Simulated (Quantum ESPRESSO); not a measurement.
# Magnetic state of MnFeAs from several starts, part 2 of 3

Aim: find out which collinear order of MnFeAs costs least.

Quantum ESPRESSO 7.5; PBE; plane waves with GBRV 1.5 PBE potentials, no spin-orbit coupling.

So far, absolute magnetization (μB): step 2 (start 1: ferro ++++) 8.96; step 3 (run 2 (antiferro +−+−)) 9.25.

**4. Start 3: antiferro q=(0,1/2,1/2) +−+−+−−+**

The cell is doubled to 12 atoms to hold this order. The wavevector q is in fractions of the reciprocal vectors of the crystal's primitive cell, as the cells of these inputs are built from it; moments change sign between cells as cos(2π q·R).

pw.in

```
&CONTROL
  calculation = 'scf'
  prefix = 'pwscf'
  outdir = './tmp'
  pseudo_dir = './pseudo'
  disk_io = 'nowf'
/
&SYSTEM
  ibrav = 0
  celldm(1) = 8
  nat = 12
  ntyp = 5
  ecutwfc = 40
  ecutrho = 280
  nbnd = 90
  occupations = 'smearing'
  smearing = 'fd'
  degauss = 0.00367493
  nspin = 2
  starting_magnetization(1) = 0.2333
  starting_magnetization(2) = -0.2333
  starting_magnetization(3) = 0.175
  starting_magnetization(4) = -0.175
  starting_magnetization(5) = 0
/
&ELECTRONS
  conv_thr = 2.4d-08
  electron_maxstep = 150
  mixing_beta = 0.3
/
ATOMIC_SPECIES
Mn1    54.9380 mn_pbe_v1.5.uspp.F.UPF
Mn2    54.9380 mn_pbe_v1.5.uspp.F.UPF
Fe1    55.8450 fe_pbe_v1.5.uspp.F.UPF
Fe2    55.8450 fe_pbe_v1.5.uspp.F.UPF
As     74.9216 as_pbe_v1.uspp.F.UPF
CELL_PARAMETERS alat
   0.8841319889827    0.0000000000000    0.0000000000000
   0.0000000000000    1.7682639779654    0.0000000000000
   0.0000000000000    0.8841319889827    1.4160426499118
ATOMIC_POSITIONS crystal
Mn1     0.0000000000    0.0853500000    0.3293000000
Mn2     0.0000000000    0.5853500000    0.3293000000
Mn1     0.5000000000    0.6646500000    0.6707000000
Mn2     0.5000000000    0.1646500000    0.6707000000
Fe1     0.0000000000    0.0000000000    0.0000000000
Fe2     0.0000000000    0.5000000000    0.0000000000
Fe2     0.5000000000    0.2500000000    0.0000000000
Fe1     0.5000000000    0.7500000000    0.0000000000
As      0.0000000000    0.8770000000    0.7460000000
As      0.0000000000    0.3770000000    0.7460000000
As      0.5000000000    0.8730000000    0.2540000000
As      0.5000000000    0.3730000000    0.2540000000
K_POINTS automatic
8 4 8 0 0 0
```

Started as:

```console
OMP_NUM_THREADS=1 mpirun -n 4 pw.x -nk 4 -in pw.in > pw.out
```

What it wrote:

```text
     [... lines left out ...]
Program PWSCF v.7.5 starts
     [... lines left out ...]
     number of atoms/cell      =           12
     [... lines left out ...]
     number of electrons       =       144.00
     number of Kohn-Sham states=           90
     kinetic-energy cutoff     =      40.0000  Ry
     charge density cutoff     =     280.0000  Ry
     scf convergence threshold =      2.4E-08
     [... lines left out ...]
      4 Sym. Ops., with inversion, found ( 2 have fractional translation)
     [... lines left out ...]
     number of k points=    90  Fermi-Dirac smearing, width (Ry)=  0.0037
     [... lines left out ...]
     iteration # 27     ecut=    40.00 Ry     beta= 0.30
     [... lines left out ...]
     Magnetic moment per site  (integrated on atomic sphere of radius R)
     atom   1 (R=0.243)  charge= 13.1917  magn=  3.2959
     atom   2 (R=0.243)  charge= 13.1918  magn= -3.2958
     atom   3 (R=0.243)  charge= 13.1917  magn=  3.2959
     atom   4 (R=0.243)  charge= 13.1918  magn= -3.2958
     atom   5 (R=0.235)  charge= 14.3739  magn=  1.0514
     atom   6 (R=0.235)  charge= 14.3739  magn= -1.0497
     atom   7 (R=0.235)  charge= 14.3739  magn= -1.0497
     atom   8 (R=0.235)  charge= 14.3739  magn=  1.0514
     atom   9 (R=0.235)  charge=  2.6654  magn= -0.0311
     atom  10 (R=0.235)  charge=  2.6653  magn=  0.0311
     atom  11 (R=0.235)  charge=  2.6654  magn= -0.0311
     atom  12 (R=0.235)  charge=  2.6653  magn=  0.0311
     [... lines left out ...]
     the Fermi energy is    14.5794 ev
!    total energy              =   -2007.39735593 Ry
     estimated scf accuracy    <          4.3E-09 Ry
     smearing contrib. (-TS)   =      -0.00855527 Ry
     [... lines left out ...]
     total magnetization       =     0.00 Bohr mag/cell
     absolute magnetization    =    18.90 Bohr mag/cell
     convergence has been achieved in  27 iterations
```

Wall time 21 min (4 MPI ranks of Arm Neoverse V2, shared host); peak memory 2 GiB; 84 min of CPU time.

Spin moment in the atom's sphere by atom:

```csv
atom,spin moment in the atom's sphere (μB)
Mn1,3.30
Mn2,-3.30
Mn3,3.30
Mn4,-3.30
Fe5,1.05
Fe6,-1.05
Fe7,-1.05
Fe8,1.05
As9,-0.03
As10,0.03
As11,-0.03
As12,0.03
```

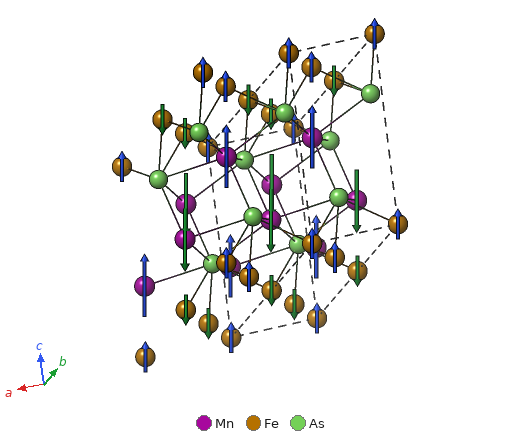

Spin moment in the atom's sphere as arrows, the longest 3.30 μB. Up and down stand for the sign. Arrows give size and sign along the axis of quantisation, drawn up and down the page. Each arrow also spans its atom, so small moments look longer than they are. The two directions have two colours. Bonds to atoms that aren't drawn are left out. 2×1×1 cells are drawn. Some periodic images of atoms are drawn too.

Read from the output:

- smearing term TS: 0.1164 eV
- magnetization: 0 μB
- absolute magnetization: 18.90 μB
- final state: antiferromagnetic

**5. Run 4 (antiferro q=(0,0,1/2) +−−++−+−)**

This order needs a doubled cell of 12 atoms.

pw.in

```
&CONTROL
  calculation = 'scf'
  prefix = 'pwscf'
  outdir = './tmp'
  pseudo_dir = './pseudo'
  disk_io = 'nowf'
/
&SYSTEM
  ibrav = 0
  celldm(1) = 8
  nat = 12
  ntyp = 5
  ecutwfc = 40
  ecutrho = 280
  nbnd = 90
  occupations = 'smearing'
  smearing = 'fd'
  degauss = 0.00367493
  nspin = 2
  starting_magnetization(1) = 0.2333
  starting_magnetization(2) = -0.2333
  starting_magnetization(3) = 0.175
  starting_magnetization(4) = -0.175
  starting_magnetization(5) = 0
/
&ELECTRONS
  conv_thr = 2.4d-08
  electron_maxstep = 150
  mixing_beta = 0.3
/
ATOMIC_SPECIES
Mn1    54.9380 mn_pbe_v1.5.uspp.F.UPF
Mn2    54.9380 mn_pbe_v1.5.uspp.F.UPF
Fe1    55.8450 fe_pbe_v1.5.uspp.F.UPF
Fe2    55.8450 fe_pbe_v1.5.uspp.F.UPF
As     74.9216 as_pbe_v1.uspp.F.UPF
CELL_PARAMETERS alat
   0.8841319889827    0.0000000000000    0.0000000000000
   0.0000000000000    0.8841319889827    0.0000000000000
   0.0000000000000    0.0000000000000    2.8320852998235
ATOMIC_POSITIONS crystal
Mn1     0.0000000000    0.5000000000    0.1646500000
Mn2     0.0000000000    0.5000000000    0.6646500000
Mn2     0.5000000000    0.0000000000    0.3353500000
Mn1     0.5000000000    0.0000000000    0.8353500000
Fe1     0.0000000000    0.0000000000    0.0000000000
Fe2     0.0000000000    0.0000000000    0.5000000000
Fe1     0.5000000000    0.5000000000    0.0000000000
Fe2     0.5000000000    0.5000000000    0.5000000000
As      0.0000000000    0.5000000000    0.3730000000
As      0.0000000000    0.5000000000    0.8730000000
As      0.5000000000    0.0000000000    0.1270000000
As      0.5000000000    0.0000000000    0.6270000000
K_POINTS automatic
8 8 4 0 0 0
```

What it wrote:

```text
     [... lines left out ...]
Program PWSCF v.7.5 starts
     [... lines left out ...]
     number of atoms/cell      =           12
     [... lines left out ...]
     number of electrons       =       144.00
     number of Kohn-Sham states=           90
     kinetic-energy cutoff     =      40.0000  Ry
     charge density cutoff     =     280.0000  Ry
     scf convergence threshold =      2.4E-08
     [... lines left out ...]
     16 Sym. Ops., with inversion, found ( 8 have fractional translation)
     [... lines left out ...]
     number of k points=    45  Fermi-Dirac smearing, width (Ry)=  0.0037
     [... lines left out ...]
     iteration # 43     ecut=    40.00 Ry     beta= 0.30
     [... lines left out ...]
     Magnetic moment per site  (integrated on atomic sphere of radius R)
     atom   1 (R=0.243)  charge= 13.1938  magn=  3.2454
     atom   2 (R=0.243)  charge= 13.1935  magn= -3.2451
     atom   3 (R=0.243)  charge= 13.1935  magn= -3.2451
     atom   4 (R=0.243)  charge= 13.1938  magn=  3.2454
     atom   5 (R=0.235)  charge= 14.3784  magn=  0.6876
     atom   6 (R=0.235)  charge= 14.3786  magn= -0.6885
     atom   7 (R=0.235)  charge= 14.3784  magn=  0.6876
     atom   8 (R=0.235)  charge= 14.3786  magn= -0.6885
     atom   9 (R=0.235)  charge=  2.6554  magn=  0.0169
     atom  10 (R=0.235)  charge=  2.6556  magn= -0.0168
     atom  11 (R=0.235)  charge=  2.6556  magn= -0.0168
     atom  12 (R=0.235)  charge=  2.6554  magn=  0.0169
     [... lines left out ...]
     the Fermi energy is    14.4050 ev
!    total energy              =   -2007.43214067 Ry
     estimated scf accuracy    <       0.00000002 Ry
     smearing contrib. (-TS)   =      -0.00341393 Ry
     [... lines left out ...]
     total magnetization       =    -0.00 Bohr mag/cell
     absolute magnetization    =    17.21 Bohr mag/cell
     convergence has been achieved in  43 iterations
```

Elapsed: 15 min, on 4 MPI ranks; peak memory 1.4 GiB; 61 min of CPU time.

This step gave:

| Item | Value |
| --- | --- |
| smearing term TS | 0.04645 eV |
| magnetization | 0 μB |
| absolute magnetization | 17.21 μB |
| final state | antiferromagnetic |
| largest moment | 3.245 μB |

**6. Run 5 (antiferro q=(1/2,1/2,1/2) +−+−+−+−)**

The cell is doubled to 12 atoms to hold this order.

pw.in

```
&CONTROL
  calculation = 'scf'
  prefix = 'pwscf'
  outdir = './tmp'
  pseudo_dir = './pseudo'
  disk_io = 'nowf'
/
&SYSTEM
  ibrav = 0
  celldm(1) = 8
  nat = 12
  ntyp = 5
  ecutwfc = 40
  ecutrho = 280
  nbnd = 90
  occupations = 'smearing'
  smearing = 'fd'
  degauss = 0.00367493
  nspin = 2
  starting_magnetization(1) = 0.2333
  starting_magnetization(2) = -0.2333
  starting_magnetization(3) = 0.175
  starting_magnetization(4) = -0.175
  starting_magnetization(5) = 0
/
&ELECTRONS
  conv_thr = 2.4d-08
  electron_maxstep = 150
  mixing_beta = 0.3
/
ATOMIC_SPECIES
Mn1    54.9380 mn_pbe_v1.5.uspp.F.UPF
Mn2    54.9380 mn_pbe_v1.5.uspp.F.UPF
Fe1    55.8450 fe_pbe_v1.5.uspp.F.UPF
Fe2    55.8450 fe_pbe_v1.5.uspp.F.UPF
As     74.9216 as_pbe_v1.uspp.F.UPF
CELL_PARAMETERS alat
   1.7682639779654    0.0000000000000    0.0000000000000
   0.8841319889827    0.8841319889827    0.0000000000000
   0.8841319889827    0.0000000000000    1.4160426499118
ATOMIC_POSITIONS crystal
Mn1     0.5853500000    0.5000000000    0.3293000000
Mn2     0.0853500000    0.5000000000    0.3293000000
Mn1     0.9146500000    0.0000000000    0.6707000000
Mn2     0.4146500000    0.0000000000    0.6707000000
Fe1     0.0000000000    0.0000000000    0.0000000000
Fe2     0.5000000000    0.0000000000    0.0000000000
Fe1     0.0000000000    0.5000000000    0.0000000000
Fe2     0.5000000000    0.5000000000    0.0000000000
As      0.3770000000    0.5000000000    0.7460000000
As      0.8770000000    0.5000000000    0.7460000000
As      0.1230000000    0.0000000000    0.2540000000
As      0.6230000000    0.0000000000    0.2540000000
K_POINTS automatic
4 8 8 0 0 0
```

What it wrote:

```text
     [... lines left out ...]
Program PWSCF v.7.5 starts
     [... lines left out ...]
     number of atoms/cell      =           12
     [... lines left out ...]
     number of electrons       =       144.00
     number of Kohn-Sham states=           90
     kinetic-energy cutoff     =      40.0000  Ry
     charge density cutoff     =     280.0000  Ry
     scf convergence threshold =      2.4E-08
     [... lines left out ...]
      4 Sym. Ops. (no inversion) found ( 2 have fractional translation)
     [... lines left out ...]
     number of k points=    55  Fermi-Dirac smearing, width (Ry)=  0.0037
     [... lines left out ...]
     iteration # 25     ecut=    40.00 Ry     beta= 0.30
     [... lines left out ...]
     Magnetic moment per site  (integrated on atomic sphere of radius R)
     atom   1 (R=0.243)  charge= 13.1943  magn=  3.3120
     atom   2 (R=0.243)  charge= 13.1941  magn= -3.3119
     atom   3 (R=0.243)  charge= 13.1941  magn=  3.3119
     atom   4 (R=0.243)  charge= 13.1943  magn= -3.3119
     atom   5 (R=0.235)  charge= 14.3690  magn=  1.4464
     atom   6 (R=0.235)  charge= 14.3689  magn= -1.4462
     atom   7 (R=0.235)  charge= 14.3690  magn=  1.4464
     atom   8 (R=0.235)  charge= 14.3689  magn= -1.4462
     atom   9 (R=0.235)  charge=  2.6698  magn= -0.0191
     atom  10 (R=0.235)  charge=  2.6694  magn=  0.0191
     atom  11 (R=0.235)  charge=  2.6694  magn= -0.0191
     atom  12 (R=0.235)  charge=  2.6698  magn=  0.0191
     [... lines left out ...]
     the Fermi energy is    14.5256 ev
!    total energy              =   -2007.40405181 Ry
     estimated scf accuracy    <          5.0E-09 Ry
     smearing contrib. (-TS)   =      -0.00601264 Ry
     [... lines left out ...]
     total magnetization       =     0.00 Bohr mag/cell
     absolute magnetization    =    20.63 Bohr mag/cell
     convergence has been achieved in  25 iterations
```

Run time: 14 min. Hardware: 4 MPI ranks; peak memory 1.6 GiB; 58 min of CPU time.

Numbers from this step:

```yaml
smearing_term_ts: 0.08181 eV
magnetization: 0 μB
absolute_magnetization: 20.63 μB
final_state: antiferromagnetic
largest_moment: 3.312 μB
```

**7. Run 6, typed as antiferro q=(0,0,1/2) +−−++−−+**

This order needs a doubled cell of 12 atoms.

pw.in

```
&CONTROL
  calculation = 'scf'
  prefix = 'pwscf'
  outdir = './tmp'
  pseudo_dir = './pseudo'
  disk_io = 'nowf'
/
&SYSTEM
  ibrav = 0
  celldm(1) = 8
  nat = 12
  ntyp = 5
  ecutwfc = 40
  ecutrho = 280
  nbnd = 90
  occupations = 'smearing'
  smearing = 'fd'
  degauss = 0.00367493
  nspin = 2
  starting_magnetization(1) = 0.2333
  starting_magnetization(2) = -0.2333
  starting_magnetization(3) = 0.175
  starting_magnetization(4) = -0.175
  starting_magnetization(5) = 0
/
&ELECTRONS
  conv_thr = 2.4d-08
  electron_maxstep = 150
  mixing_beta = 0.3
/
ATOMIC_SPECIES
Mn1    54.9380 mn_pbe_v1.5.uspp.F.UPF
Mn2    54.9380 mn_pbe_v1.5.uspp.F.UPF
Fe1    55.8450 fe_pbe_v1.5.uspp.F.UPF
Fe2    55.8450 fe_pbe_v1.5.uspp.F.UPF
As     74.9216 as_pbe_v1.uspp.F.UPF
CELL_PARAMETERS alat
   0.8841319889827    0.0000000000000    0.0000000000000
   0.0000000000000    0.8841319889827    0.0000000000000
   0.0000000000000    0.0000000000000    2.8320852998235
ATOMIC_POSITIONS crystal
Mn1     0.0000000000    0.5000000000    0.1646500000
Mn2     0.0000000000    0.5000000000    0.6646500000
Mn2     0.5000000000    0.0000000000    0.3353500000
Mn1     0.5000000000    0.0000000000    0.8353500000
Fe1     0.0000000000    0.0000000000    0.0000000000
Fe2     0.0000000000    0.0000000000    0.5000000000
Fe2     0.5000000000    0.5000000000    0.0000000000
Fe1     0.5000000000    0.5000000000    0.5000000000
As      0.0000000000    0.5000000000    0.3730000000
As      0.0000000000    0.5000000000    0.8730000000
As      0.5000000000    0.0000000000    0.1270000000
As      0.5000000000    0.0000000000    0.6270000000
K_POINTS automatic
8 8 4 0 0 0
```

What it wrote:

```text
     [... lines left out ...]
Program PWSCF v.7.5 starts
     [... lines left out ...]
     number of atoms/cell      =           12
     [... lines left out ...]
     number of electrons       =       144.00
     number of Kohn-Sham states=           90
     kinetic-energy cutoff     =      40.0000  Ry
     charge density cutoff     =     280.0000  Ry
     scf convergence threshold =      2.4E-08
     [... lines left out ...]
      8 Sym. Ops. (no inversion) found
     [... lines left out ...]
     number of k points=    45  Fermi-Dirac smearing, width (Ry)=  0.0037
     [... lines left out ...]
     iteration # 45     ecut=    40.00 Ry     beta= 0.30
     [... lines left out ...]
     Magnetic moment per site  (integrated on atomic sphere of radius R)
     atom   1 (R=0.243)  charge= 13.1938  magn=  3.2452
     atom   2 (R=0.243)  charge= 13.1936  magn= -3.2451
     atom   3 (R=0.243)  charge= 13.1936  magn= -3.2451
     atom   4 (R=0.243)  charge= 13.1938  magn=  3.2452
     atom   5 (R=0.235)  charge= 14.3784  magn=  0.6872
     atom   6 (R=0.235)  charge= 14.3785  magn= -0.6883
     atom   7 (R=0.235)  charge= 14.3784  magn=  0.6891
     atom   8 (R=0.235)  charge= 14.3786  magn= -0.6883
     atom   9 (R=0.235)  charge=  2.6554  magn=  0.0169
     atom  10 (R=0.235)  charge=  2.6556  magn= -0.0169
     atom  11 (R=0.235)  charge=  2.6556  magn= -0.0169
     atom  12 (R=0.235)  charge=  2.6554  magn=  0.0169
     [... lines left out ...]
     the Fermi energy is    14.4049 ev
!    total energy              =   -2007.43214067 Ry
     estimated scf accuracy    <       0.00000002 Ry
     smearing contrib. (-TS)   =      -0.00341531 Ry
     [... lines left out ...]
     total magnetization       =    -0.00 Bohr mag/cell
     absolute magnetization    =    17.21 Bohr mag/cell
     convergence has been achieved in  45 iterations
```

Wall time 16 min (4 MPI ranks); peak memory 1.5 GiB.

This step gave:

```yaml
smearing_term_ts: 0.04647 eV
magnetization: 0 μB
absolute_magnetization: 17.21 μB
final_state: antiferromagnetic
largest_moment: 3.245 μB
```

The typed signs were not kept.

**8. Start 7: no spin polarisation**

pw.in

```
&CONTROL
  calculation = 'scf'
  prefix = 'pwscf'
  outdir = './tmp'
  pseudo_dir = './pseudo'
  disk_io = 'nowf'
/
&SYSTEM
  ibrav = 0
  celldm(1) = 8
  nat = 6
  ntyp = 3
  ecutwfc = 40
  ecutrho = 280
  nbnd = 47
  occupations = 'smearing'
  smearing = 'fd'
  degauss = 0.00367493
/
&ELECTRONS
  conv_thr = 1.2d-08
  electron_maxstep = 150
  mixing_beta = 0.3
/
ATOMIC_SPECIES
Mn     54.9380 mn_pbe_v1.5.uspp.F.UPF
Fe     55.8450 fe_pbe_v1.5.uspp.F.UPF
As     74.9216 as_pbe_v1.uspp.F.UPF
CELL_PARAMETERS alat
   0.8841319889827    0.0000000000000    0.0000000000000
   0.0000000000000    0.8841319889827    0.0000000000000
   0.0000000000000    0.0000000000000    1.4160426499118
ATOMIC_POSITIONS crystal
Mn      0.0000000000    0.5000000000    0.3293000000
Mn      0.5000000000    0.0000000000    0.6707000000
Fe      0.0000000000    0.0000000000    0.0000000000
Fe      0.5000000000    0.5000000000    0.0000000000
As      0.0000000000    0.5000000000    0.7460000000
As      0.5000000000    0.0000000000    0.2540000000
K_POINTS automatic
8 8 8 0 0 0
```

What it wrote:

```text
     [... lines left out ...]
Program PWSCF v.7.5 starts
     [... lines left out ...]
     number of atoms/cell      =            6
     [... lines left out ...]
     number of electrons       =        72.00
     number of Kohn-Sham states=           47
     kinetic-energy cutoff     =      40.0000  Ry
     charge density cutoff     =     280.0000  Ry
     scf convergence threshold =      1.2E-08
     [... lines left out ...]
     16 Sym. Ops., with inversion, found ( 8 have fractional translation)
     [... lines left out ...]
     number of k points=    75  Fermi-Dirac smearing, width (Ry)=  0.0037
     [... lines left out ...]
     iteration # 28     ecut=    40.00 Ry     beta= 0.30
     [... lines left out ...]
     the Fermi energy is    14.1721 ev
!    total energy              =   -1003.58059390 Ry
     estimated scf accuracy    <       0.00000001 Ry
     smearing contrib. (-TS)   =      -0.00610845 Ry
     [... lines left out ...]
     convergence has been achieved in  28 iterations
```

Run time: 91 s. Hardware: 4 MPI ranks; peak memory 0.54 GiB; 6 min of CPU time.

Read from the output:

* smearing term TS: 0.08311 eV
* final state: non-magnetic (no spin polarisation)

(Continued in part 3 of 3.)

[Logs and program files are shortened in this print: banners, set-up blocks, solver, clock and traceback lines can be left out without a mark of their own.]

[Logs are printed without paths, hosts, clocks, repeated set-up lines and the standing remarks that a program may print on its own settings, such as how far it seeks lower states.]

[Hosts, paths, dates, database ids (printed as entryN), source tags and the programs' standing remarks are cut or masked in the printed files.]

[Where a cell is said to come from a database of computed structures, the database is the Materials Project.]
